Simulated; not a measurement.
# GaN (F-43m): Ca_Ga, q = −1

Wanted: the geometry of Ca_Ga at charge −1 in GaN (F-43m), and the states that it brings. We take a cell of 54 host atoms with 1 Ga taken out and 1 Ca put in.

Calculated with an electronic-structure code; plane-wave PAW DFT, r2SCAN; relaxation and single points of a defect supercell at fixed charge in a uniform background.

## 1. Set-up

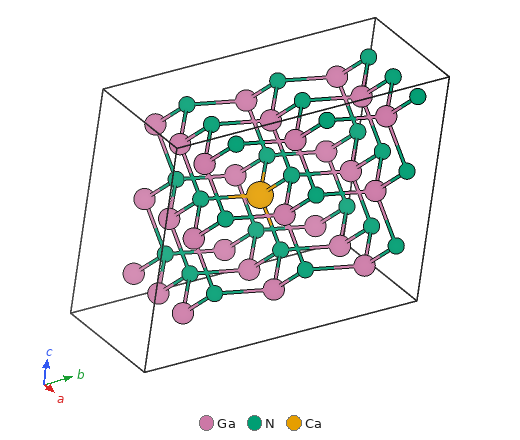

Start, viewed slightly off an axis; gallium pink, nitrogen teal, calcium orange.

The cell holds 54 atoms: 26 Ga, 27 N and 1 Ca. Cell: a = 9.542 Å, b = 9.542 Å, c = 9.542 Å, α = 60.0°, β = 60.0°, γ = 60.0°. It derives from GaN (space group F-43m). Nearest the centre at fractional (0.333, 0.667, 0.667): Ca35 at 0.00 Å, N30 at 1.95 Å, N18 at 1.95 Å, N34 at 1.95 Å, N36 at 1.95 Å, Ga33 at 3.18 Å, Ga17 at 3.18 Å, Ga29 at 3.18 Å. The cell carries charge −1.

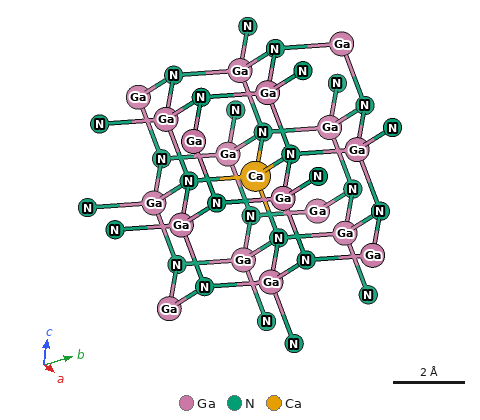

The atoms within 5 Å of the centre.

Coordinates:

```xyz
54
Lattice="0.0000 6.7473 6.7473 6.7473 0.0000 6.7473 6.7473 6.7473 0.0000" Properties=species:S:1:pos:R:3 pbc="T T T"
Ga    0.0000    0.0000    0.0000
N     1.1245    1.1245    1.1245
Ga    2.2491    2.2491    0.0000
N     3.3736    3.3736    1.1245
Ga    4.4982    4.4982    0.0000
N     5.6227    5.6227    1.1245
Ga    2.2491    0.0000    2.2491
N     3.3736    1.1245    3.3736
Ga    4.4982    2.2491    2.2491
N     5.6227    3.3736    3.3736
Ga    6.7473    4.4982    2.2491
N     7.8718    5.6227    3.3736
Ga    4.4982    0.0000    4.4982
N     5.6227    1.1245    5.6227
Ga    6.7473    2.2491    4.4982
N     7.8718    3.3736    5.6227
Ga    8.9964    4.4982    4.4982
N    10.1209    5.6227    5.6227
Ga    0.0000    2.2491    2.2491
N     1.1245    3.3736    3.3736
Ga    2.2491    4.4982    2.2491
N     3.3736    5.6227    3.3736
Ga    4.4982    6.7473    2.2491
N     5.6227    7.8718    3.3736
Ga    2.2491    2.2491    4.4982
N     3.3736    3.3736    5.6227
Ga    4.4982    4.4982    4.4982
N     5.6227    5.6227    5.6227
Ga    6.7473    6.7473    4.4982
N     7.8718    7.8718    5.6227
Ga    4.4982    2.2491    6.7473
N     5.6227    3.3736    7.8718
Ga    6.7473    4.4982    6.7473
N     7.8718    5.6227    7.8718
Ca    8.9964    6.7473    6.7473
N    10.1209    7.8718    7.8718
Ga    0.0000    4.4982    4.4982
N     1.1245    5.6227    5.6227
Ga    2.2491    6.7473    4.4982
N     3.3736    7.8718    5.6227
Ga    4.4982    8.9964    4.4982
N     5.6227   10.1209    5.6227
Ga    2.2491    4.4982    6.7473
N     3.3736    5.6227    7.8718
Ga    4.4982    6.7473    6.7473
N     5.6227    7.8718    7.8718
Ga    6.7473    8.9964    6.7473
N     7.8718   10.1209    7.8718
Ga    4.4982    4.4982    8.9964
N     5.6227    5.6227   10.1209
Ga    6.7473    6.7473    8.9964
N     7.8718    7.8718   10.1209
Ga    8.9964    8.9964    8.9964
N    10.1209   10.1209   10.1209
```

The host's dielectric constants go in as inputs: 6.00 for the electrons alone, 10.56 with the ions, computed on the host (DFPT, PBEsol, on the r2SCAN cell), and a cell off the functional's own equilibrium shifts the ionic part.

The cell's shortest repeat is 9.5 Å.

## 2. Relaxing the atoms, r2SCAN

Each atom starts 0.05 Å or so off its site in a random direction: a symmetric start keeps its symmetry, and would miss off-centre moves and Jahn–Teller distortions. Forces are taken on a 2×2×2 shifted mesh. The cell holds 1 electron more than the neutral one, with a uniform background that keeps it neutral on the whole.

Input file qm1.relax/input.yaml:

```yaml
crystal:
  lattice:
    - [0.0, 6.74729083, 6.74729083]
    - [6.74729083, 0.0, 6.74729083]
    - [6.74729083, 6.74729083, 0.0]
  atoms:
    - { symbol: Ga, position: [0.0, 0.0, 0.0] }
    - { symbol: "N", position: [0.08333333, 0.08333333, 0.08333333] }
    - { symbol: Ga, position: [0.0, 0.0, 0.33333333] }
    - { symbol: "N", position: [0.08333333, 0.08333333, 0.41666667] }
    - { symbol: Ga, position: [0.0, 0.0, 0.66666667] }
    - { symbol: "N", position: [0.08333333, 0.08333333, 0.75] }
    - { symbol: Ga, position: [0.0, 0.33333333, 0.0] }
    - { symbol: "N", position: [0.08333333, 0.41666667, 0.08333333] }
    - { symbol: Ga, position: [0.0, 0.33333333, 0.33333333] }
    - { symbol: "N", position: [0.08333333, 0.41666667, 0.41666667] }
    - { symbol: Ga, position: [0.0, 0.33333333, 0.66666667] }
    - { symbol: "N", position: [0.08333333, 0.41666667, 0.75] }
    - { symbol: Ga, position: [0.0, 0.66666667, 0.0] }
    - { symbol: "N", position: [0.08333333, 0.75, 0.08333333] }
    - { symbol: Ga, position: [0.0, 0.66666667, 0.33333333] }
    - { symbol: "N", position: [0.08333333, 0.75, 0.41666667] }
    - { symbol: Ga, position: [0.0, 0.66666667, 0.66666667] }
    - { symbol: "N", position: [0.08333333, 0.75, 0.75] }
    - { symbol: Ga, position: [0.33333333, 0.0, 0.0] }
    - { symbol: "N", position: [0.41666667, 0.08333333, 0.08333333] }
    - { symbol: Ga, position: [0.33333333, 0.0, 0.33333333] }
    - { symbol: "N", position: [0.41666667, 0.08333333, 0.41666667] }
    - { symbol: Ga, position: [0.33333333, 0.0, 0.66666667] }
    - { symbol: "N", position: [0.41666667, 0.08333333, 0.75] }
    - { symbol: Ga, position: [0.33333333, 0.33333333, 0.0] }
    - { symbol: "N", position: [0.41666667, 0.41666667, 0.08333333] }
    - { symbol: Ga, position: [0.33333333, 0.33333333, 0.33333333] }
    - { symbol: "N", position: [0.41666667, 0.41666667, 0.41666667] }
    - { symbol: Ga, position: [0.33333333, 0.33333333, 0.66666667] }
    - { symbol: "N", position: [0.41666667, 0.41666667, 0.75] }
    - { symbol: Ga, position: [0.33333333, 0.66666667, 0.0] }
    - { symbol: "N", position: [0.41666667, 0.75, 0.08333333] }
    - { symbol: Ga, position: [0.33333333, 0.66666667, 0.33333333] }
    - { symbol: "N", position: [0.41666667, 0.75, 0.41666667] }
    - { symbol: Ca, position: [0.33333333, 0.66666667, 0.66666667] }
    - { symbol: "N", position: [0.41666667, 0.75, 0.75] }
    - { symbol: Ga, position: [0.66666667, 0.0, 0.0] }
    - { symbol: "N", position: [0.75, 0.08333333, 0.08333333] }
    - { symbol: Ga, position: [0.66666667, 0.0, 0.33333333] }
    - { symbol: "N", position: [0.75, 0.08333333, 0.41666667] }
    - { symbol: Ga, position: [0.66666667, 0.0, 0.66666667] }
    - { symbol: "N", position: [0.75, 0.08333333, 0.75] }
    - { symbol: Ga, position: [0.66666667, 0.33333333, 0.0] }
    - { symbol: "N", position: [0.75, 0.41666667, 0.08333333] }
    - { symbol: Ga, position: [0.66666667, 0.33333333, 0.33333333] }
    - { symbol: "N", position: [0.75, 0.41666667, 0.41666667] }
    - { symbol: Ga, position: [0.66666667, 0.33333333, 0.66666667] }
    - { symbol: "N", position: [0.75, 0.41666667, 0.75] }
    - { symbol: Ga, position: [0.66666667, 0.66666667, 0.0] }
    - { symbol: "N", position: [0.75, 0.75, 0.08333333] }
    - { symbol: Ga, position: [0.66666667, 0.66666667, 0.33333333] }
    - { symbol: "N", position: [0.75, 0.75, 0.41666667] }
    - { symbol: Ga, position: [0.66666667, 0.66666667, 0.66666667] }
    - { symbol: "N", position: [0.75, 0.75, 0.75] }
  host:
    repeats: [3, 3, 3]
    atoms:
      - { symbol: Ga, position: [0.0, 0.0, 0.0] }
      - { symbol: "N", position: [0.25, 0.25, 0.25] }
total_charge: -1
basis:
  ecutwfc: 500
  xc_grid: 2
hamiltonian:
  xc: r2scan
  pseudopotentials: { kind: paw, paw: { folder: soft_1 } }
kpoints:
  mp_grid: { grid: [2, 2, 2], shift: [0.5, 0.5, 0.5] }
scf:
  occupations: { method: fixed }
  max_iter: 80
output:
  forces: true
  charged_corrections:
    epsilon: 6.0
    static_epsilon: 10.56
    defect_position: [0.333333, 0.666667, 0.666667]
relax:
  f_tol: 0.02
  max_steps: 80
  random_displacement: { amplitude: 0.05, seed: 9546 }
checkpoint:
  write: "../qm1.relax.run"
  compress: false
  write_wavefunctions: true
  write_every: 100000
```

On the command line:

```console
$ dft run input.yaml --threads 4 --pin off --max-ram 15073MiB --backend cpu --events-out ev --progress --plain --runs-dir out
```

Numbers of over 12 decimals in the logs are rounded to 6 here.

The program printed:

```text
[... repeated set-up lines and file paths are left out, and long positions are rounded to six places ...]
Engine: dft, aarch64-unknown-linux-gnu
Pseudopotentials: kind: paw
Pseudopotential: Ga, paw, valence charge 13, recommended cutoff 500 eV (meta_gga), soft_1/Ga.paw
Pseudopotential: N, paw, valence charge 5, recommended cutoff 500 eV (meta_gga), soft_1/N.paw
Pseudopotential: Ca, paw, valence charge 10, recommended cutoff 500 eV (meta_gga), soft_1/Ca.paw
Functional definition: r2SCAN
  parameter k0 = 0.174
  parameter k1 = 0.065
  parameter a1 = 4.9479
  exchange = r2scan_x(k0 = k0, k1 = k1, a1 = a1)
  correlation = r2scan_c
Crystal: 54 atoms, lattice volume = 614.353 Å³
Basis set: ecut = 500 eV, 15593 PW (Γ), exchange–correlation on 144×144×144 points (8 copies of the dense FFT grid, shifted against one another)
Bands: 296, of which v1, the nominal top of the filled ones, is band 242 counted from 1 (241 counted from 0)
Symmetry: 1 space group operations
k-points: 4 of 8 (time reversal used)
Non-local potential: Ga, projectors of the file, l = 0: 2, l = 1: 2, l = 2: 3, l = 3: 1
Non-local potential: N, projectors of the file, l = 0: 2, l = 1: 2, l = 2: 1
Non-local potential: Ca, projectors of the file, l = 0: 3, l = 1: 2, l = 2: 2
PAW form: soft (Blöchl's): semilocal exchange-correlation on the pseudo side does not see the compensation charge
PAW frozen core: Ga, regenerated for the run's functional (the file was generated under x = pbe(κ = 0.804, μ = 0.219515), c = pbe(β = 0.066725))
PAW frozen core: N, regenerated for the run's functional (the file was generated under x = pbe(κ = 0.804, μ = 0.219515), c = pbe(β = 0.066725))
PAW frozen core: Ca, regenerated for the run's functional (the file was generated under x = pbe(κ = 0.804, μ = 0.219515), c = pbe(β = 0.066725))
PAW one-centre angular grid: Ga, 590 points (default); XC on 160 Gauss nodes
PAW one-centre angular grid: N, 302 points (default); XC on 160 Gauss nodes
PAW one-centre angular grid: Ca, 302 points (default); XC on 160 Gauss nodes
Initial density: superposition of atomic densities (chi_scale 0.1, normalization cell, long waves kept (reshape's long-wave potential 0.13 eV rms))
Initial wavefunctions: pseudopotential atomic-orbital guess
Functional: x = r2scan, c = r2scan; τ floored in thin density (d = 2e-4 eV/Å³)
SCF iter   1: F=—  HF=-110795.656281 eV  |F-HF|=—  |Δ(HF+E_count)|=         —  Δρ=1.13e-1  dr2=8.49e1  dr2_τ=8.41e0  ethr=3.10e-3  ⟨swp⟩=5.2  Hψ=3485  notcnv=0  defer=206
preconditioner: auto → Resta (q_TF=auto, 2.622 Å⁻¹)  ε∞=4.5  [insulator: Δε(μ)=3.153 eV  Ē_g=17.470 eV  n_scr=168 (ndim 8)  ℏωp=32.9 eV  f_vac=0.000  ε∞_Penn≈4.5]
SCF iter   2: F=—  HF=-110777.683349 eV  |F-HF|=—  |Δ(HF+E_count)|=    1.80e1  Δρ=5.14e-2  dr2=1.36e1  dr2_τ=1.02e0  ethr=3.10e-3  ⟨swp⟩=4.0  Hψ=2295  notcnv=0  defer=205
SCF iter   3: F=—  HF=-110777.836421 eV  |F-HF|=—  |Δ(HF+E_count)|=   1.53e-1  Δρ=1.69e-2  dr2=1.60e0  dr2_τ=1.27e-1  ethr=2.81e-3  ⟨swp⟩=3.5  Hψ=2061  notcnv=0  defer=202
SCF iter   4: F=—  HF=-110777.788236 eV  |F-HF|=—  |Δ(HF+E_count)|=   4.82e-2  Δρ=3.96e-3  dr2=8.99e-2  dr2_τ=8.53e-3  ethr=3.30e-4  ⟨swp⟩=2.5  Hψ=1665  notcnv=0  defer=207
SCF iter   5: F=—  HF=-110777.802501 eV  |F-HF|=—  |Δ(HF+E_count)|=   1.43e-2  Δρ=2.56e-3  dr2=2.17e-2  dr2_τ=9.04e-4  ethr=1.86e-5  ⟨swp⟩=2.8  Hψ=2023  notcnv=0  defer=207
SCF iter   6: F=—  HF=-110777.797462 eV  |F-HF|=—  |Δ(HF+E_count)|=   5.04e-3  Δρ=5.32e-4  dr2=1.65e-3  dr2_τ=7.87e-5  ethr=4.48e-6  ⟨swp⟩=2.0  Hψ=1945  notcnv=0  defer=208
SCF iter   7: F=—  HF=-110777.797745 eV  |F-HF|=—  |Δ(HF+E_count)|=   2.83e-4  Δρ=1.79e-4  dr2=1.74e-4  dr2_τ=2.84e-5  ethr=3.42e-7  ⟨swp⟩=2.0  Hψ=2111  notcnv=0  defer=208
SCF iter   8: F=—  HF=-110777.797748 eV  |F-HF|=—  |Δ(HF+E_count)|=   3.54e-6  Δρ=6.26e-5  dr2=2.14e-5  dr2_τ=2.36e-6  ethr=3.60e-8  ⟨swp⟩=2.0  Hψ=1937  notcnv=0  defer=208
SCF iter   9: F=-110777.797762 eV  HF=-110777.797762 eV  |F-HF|=5.63e-7  |Δ(HF+E_count)|=   1.40e-5  Δρ=2.01e-5  dr2=2.64e-6  dr2_τ=2.30e-7  ethr=2.07e-9  ⟨swp⟩=4.0  Hψ=3305  notcnv=0
SCF 1 converged in 9 iterations: F = -110777.797762 eV  dr2 = 2.64e-6
  greatest PAW one-centre occupation: 0.996 electrons in one spin orbital (limit 2), on the Ca atom at site 34 (counted from 0), in its partial waves of l = 0
relax step   1: F+E_penalty+E_count = -110777.79776190 eV  Δ(F+E_penalty+E_count) = +0.000e0 eV  max|allowed force component| = 4.693e0 eV/Å  Δτ_max = 0.0000 Å  (9 SCF iters, dr2 threshold 1.00e-5 eV, accepted)
[... the SCF cycles and remarks between the steps are left out from here to the last step ...]
relax step   2: F+E_penalty+E_count = -110780.86114056 eV  Δ(F+E_penalty+E_count) = -3.063e0 eV  max|allowed force component| = 1.448e0 eV/Å  Δτ_max = 0.1715 Å  (6 SCF iters, dr2 threshold 1.00e-4 eV, accepted)
relax step   3: F+E_penalty+E_count = -110781.40608639 eV  Δ(F+E_penalty+E_count) = -5.449e-1 eV  max|allowed force component| = 3.604e-2 eV/Å  Δτ_max = 0.1068 Å  (6 SCF iters, dr2 threshold 1.00e-4 eV, accepted)
relax step   4: F+E_penalty+E_count = -110781.40609328 eV  Δ(F+E_penalty+E_count) = -6.888e-6 eV  max|allowed force component| = 3.596e-2 eV/Å  Δτ_max = 0.0000 Å  (4 SCF iters, accepted)
SCF iter   1: F=—  HF=-110781.406342 eV  |F-HF|=—  |Δ(HF+E_count)|=         —  Δρ=3.77e-4  dr2=3.50e-4  dr2_τ=7.86e-4  ethr=1.03e-6  ⟨swp⟩=4.0  Hψ=2664  notcnv=0  defer=208
SCF iter   2: F=—  HF=-110781.406691 eV  |F-HF|=—  |Δ(HF+E_count)|=   3.49e-4  Δρ=1.99e-4  dr2=9.49e-5  dr2_τ=2.38e-6  ethr=7.23e-8  ⟨swp⟩=2.0  Hψ=2260  notcnv=0  defer=204
SCF iter   3: F=—  HF=-110781.406624 eV  |F-HF|=—  |Δ(HF+E_count)|=   6.74e-5  Δρ=4.19e-5  dr2=1.47e-5  dr2_τ=2.01e-6  ethr=1.96e-8  ⟨swp⟩=2.0  Hψ=1955  notcnv=0  defer=193
SCF iter   4: F=—  HF=-110781.406622 eV  |F-HF|=—  |Δ(HF+E_count)|=   1.23e-6  Δρ=1.54e-5  dr2=1.69e-6  dr2_τ=1.96e-7  ethr=3.04e-9  ⟨swp⟩=2.0  Hψ=1858  notcnv=0  defer=193
SCF iter   5: F=—  HF=-110781.406623 eV  |F-HF|=—  |Δ(HF+E_count)|=   1.33e-7  Δρ=5.68e-6  dr2=2.59e-7  dr2_τ=8.57e-9  ethr=3.49e-10  ⟨swp⟩=2.0  Hψ=1851  notcnv=0  defer=193
SCF iter   6: F=-110781.406623 eV  HF=-110781.406623 eV  |F-HF|=5.53e-8  |Δ(HF+E_count)|=   3.07e-8  Δρ=2.54e-6  dr2=3.60e-8  dr2_τ=2.67e-9  ethr=2.07e-11  ⟨swp⟩=4.0  Hψ=3656  notcnv=0
SCF 5 converged in 6 iterations: F = -110781.406623 eV  dr2 = 3.60e-8
relax step   5: F+E_penalty+E_count = -110781.40662258 eV  Δ(F+E_penalty+E_count) = -5.293e-4 eV  max|allowed force component| = 5.523e-3 eV/Å  Δτ_max = 0.0028 Å  (6 SCF iters, accepted)
NSCF: frozen V_eff on 4 k-points
the band table was solved once a step of the walk had ended and its energy, with any forces and stress, was formed, with the checks that follow a solve (4779 applications of the Hamiltonian). They found nothing against the state; [...]
iter 1 solved again at ethr=7.45e-12 eV; its pass at ethr=3.10e-3 eV (dr2=3.61e-8 eV) is discarded
SCF iter   1: F=—  HF=-110781.406623 eV  |F-HF|=—  |Δ(HF+E_count)|=         —  Δρ=2.54e-6  dr2=3.60e-8  dr2_τ=2.67e-9  ethr=7.45e-12  ⟨swp⟩=1.0  Hψ=3296  notcnv=0
SCF iter   2: F=-110781.406623 eV  HF=-110781.406623 eV  |F-HF|=1.16e-10  |Δ(HF+E_count)|=   1.80e-8  Δρ=9.20e-7  dr2=5.73e-9  dr2_τ=5.92e-10  ethr=7.44e-12  ⟨swp⟩=4.0  Hψ=3414  notcnv=0
SCF 6 converged in 2 iterations: F = -110781.406623 eV  dr2 = 5.73e-9
NSCF: frozen V_eff on 4 k-points
the band table was solved once a step of the walk had ended and its energy, with any forces and stress, was formed, with the checks that follow a solve (3574 applications of the Hamiltonian). They found nothing against the state; [...]
SCF converged after 2 iterations
Free energy (F): -110781.406623 eV
Harris-Foulkes:  -110781.406623 eV  (|F-HF|=1.16e-10)
Internal energy: -110781.406623 eV  (E = F + TS)
E sigma→0 (E₀):  -110781.406623 eV
Fermi energy:    9.717149 eV
--- Per-component energies (eV) ---
  E_band       = -442.885323
  E_kinetic    = 6674.014666
  E_local      = -37759.449154  (includes V_loc(G=0)·N_el)
  E_nonlocal   = -1251.367160
  E_hartree    = 23727.583457
  E_xc         = -3216.137502
  E_vxc        = -3929.475170  (∫ρ·V_xc dr)
  E_paw        = -56679.827220  (= ΣΔE_a)
  E_vpaw       = -11847.339844  (= ΣTr[D̂ρ^β])
  E_aug_tail   = 0.000489  (compensation charges beyond the density's cutoff)
  E_vtau       = 215.564685  (kinetic-family band-sum trace: ∫τ·v_τ [+ j·A + Jᵃ·Aᵃ] dr)
  E_ewald      = -42258.225584
  E_core_change = -17.998614  (= ΣΔE_core)
  E_smearing   = -0.000000  (= −TS)
  E_closure    = -0.000000  (closes the sum)
  E_deformation_potential = -18.301725  (in the stress; not in F)
  Σ components = -110781.406623   (vs F -110781.406623, Δ=0.00e0)
--- Forces (eV/Å), atoms counted from 1 ---
  atom   1  Ga    -0.00520579    -0.00047081    -0.00093727
  atom   2  N      0.00072003     0.00009798    -0.00090166
  [... 14 atoms left out ...]
  atom  17  Ga     0.00138951     0.00415779     0.00403687
  atom  18  N      0.00075667    -0.00036748    -0.00071336
  [... 6 atoms left out ...]
  atom  25  Ga    -0.00024834    -0.00387300     0.00388116
  [... 3 atoms left out ...]
  atom  29  Ga     0.00353889     0.00043142     0.00371271
  atom  30  N     -0.00032684     0.00134590     0.00004595
  [... 2 atoms left out ...]
  atom  33  Ga     0.00394567     0.00392012     0.00179491
  atom  34  N      0.00015424    -0.00129582    -0.00111089
  atom  35  Ca    -0.00090458     0.00099726    -0.00175769
  atom  36  N      0.00050699     0.00015316     0.00260886
  [... 10 atoms left out ...]
  atom  47  Ga     0.00534274    -0.00320762    -0.00023320
  [... 7 atoms left out ...]
  max |Σ_I F_I| component: 3.54e-3 eV/Å
--- Charged-cell corrections in eV (Makov–Payne, q = -1.000 e, ε = 10.560) ---
  F (periodic)     = -110781.406623  (uncorrected; the corrections below are reported, never added to it)
  E_corr1          = +0.231646  (monopole, q²α_M/2εL)
  F Makov-Payne    = -110781.174977  (F + E_corr1; no measured alignment; for a localised charge, not one spread in a band: unchecked)
  no potential alignment in this run, which stands beside a crystal: run the host's input off dft write-host-input, and read the two finished runs by dft place-levels (neither reads a slab, a wire or a sheet, whose cell leaves a vacuum)
--- Band table (eV) ---
  k-point 0: bands = ["-29.0486", "-9.6560", "-9.6558", "-9.6558", [... 288 left out ...] "18.8192", "18.8193", "18.8724", "19.2144"]
  k-point 1: bands = ["-29.0486", "-9.6570", "-9.6560", "-9.6559", [... 288 left out ...] "18.6013", "18.6164", "18.7075", "19.2282"]
  [... further k-points left out ...]
--- Relaxed structure (5 steps of the walk, 5 accepted, 0 SCFs on fresh bases) ---
  F+E_penalty+E_count = -110781.40662258 eV   max|allowed force component| = 5.523e-3 eV/Å
  atoms:
    - { symbol: Ga, position: [0.000450, -0.000561, -0.000987] }
    - { symbol: N, position: [0.083563, 0.083144, 0.082715] }
    [... 14 atoms left out ...]
    - { symbol: Ga, position: [-0.003427, 0.668026, 0.667595] }
    - { symbol: N, position: [0.053551, 0.759836, 0.759367] }
    [... 6 atoms left out ...]
    - { symbol: Ga, position: [0.334834, 0.329792, -9.00726562993448e-5] }
    [... 3 atoms left out ...]
    - { symbol: Ga, position: [0.334821, 0.329791, 0.667603] }
    - { symbol: N, position: [0.426600, 0.386807, 0.759363] }
    [... 2 atoms left out ...]
    - { symbol: Ga, position: [0.334837, 0.668036, 0.329310] }
    - { symbol: N, position: [0.426653, 0.759858, 0.386228] }
    - { symbol: Ca, position: [0.333355, 0.666625, 0.666029] }
    - { symbol: N, position: [0.426631, 0.759844, 0.759397] }
    [... 10 atoms left out ...]
    - { symbol: Ga, position: [0.667155, 0.329770, 0.667599] }
    [... 7 atoms left out ...]
```

Wall time 5.9 min (4 threads of Arm Neoverse V1, shared host); peak memory 5.3 GiB; 23 min of CPU time.

[end of part 1 of 2]

[Logs are printed without paths, hosts, clocks, repeated set-up lines and the standing remarks that a program may print on its own settings, such as how far it seeks lower states.]

[Hosts, paths, dates, database ids (printed as entryN), source tags and the programs' standing remarks are cut or masked in the printed files.]

[A defect's name tells the site on which it was built; relaxed atoms can leave that site.]

[For some hosts the program warned that the k-mesh of the response run may be too coarse for force constants and the static dielectric constant; such warnings are not shown here.]
